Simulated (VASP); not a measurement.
# The band structure of CrSiTe₃

CrSiTe₃, trigonal, space group R3̄ (No. 148), a = 6.831 Å and c = 21.773 Å. The bands below were calculated in VASP with the PBEsol functional and spin–orbit coupling (3 × 3 × 3 k-points). Dots are the computed points. Zero is the top of the valence band.

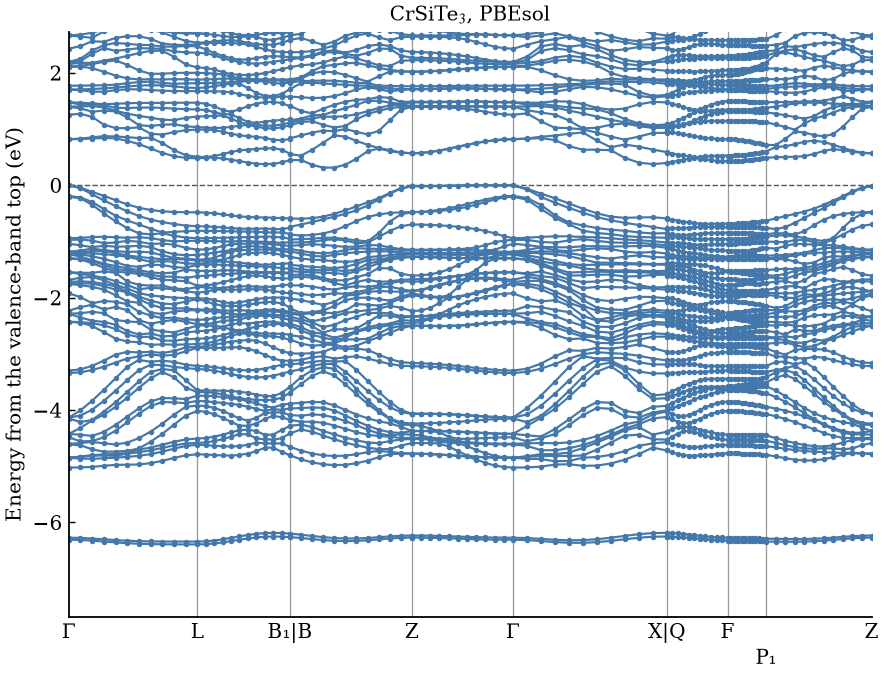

Along this path the valence-band top lies at Γ and the conduction-band bottom between B and Z (about 36 % of the way from B). The gap between them is 0.32 eV and indirect; the smallest vertical gap is 0.59 eV, at Z. PBEsol as a rule gives too small a gap, so the measured one is probably larger.

| point | highest filled (eV) | lowest empty (eV) | difference (eV) |
| --- | --- | --- | --- |
| Γ | 0.00 | 0.82 | 0.82 |
| L | −0.48 | 0.48 | 0.96 |
| B₁ | −0.59 | 0.45 | 1.04 |
| B | −0.59 | 0.45 | 1.04 |
| Z | −0.02 | 0.57 | 0.59 |
| X | −0.59 | 0.40 | 0.99 |
| Q | −0.60 | 0.40 | 0.99 |
| F | −0.68 | 0.43 | 1.11 |
| P₁ | −0.63 | 0.49 | 1.12 |

Run time: 14 min on 8 MPI ranks of Intel Xeon 6975P-C (Granite Rapids), shared host (VASP, SCF and bands, PBEsol, spin-orbit, CrSiTe3, 10 atoms, k-mesh 3×3×3, cutoff 400 eV).
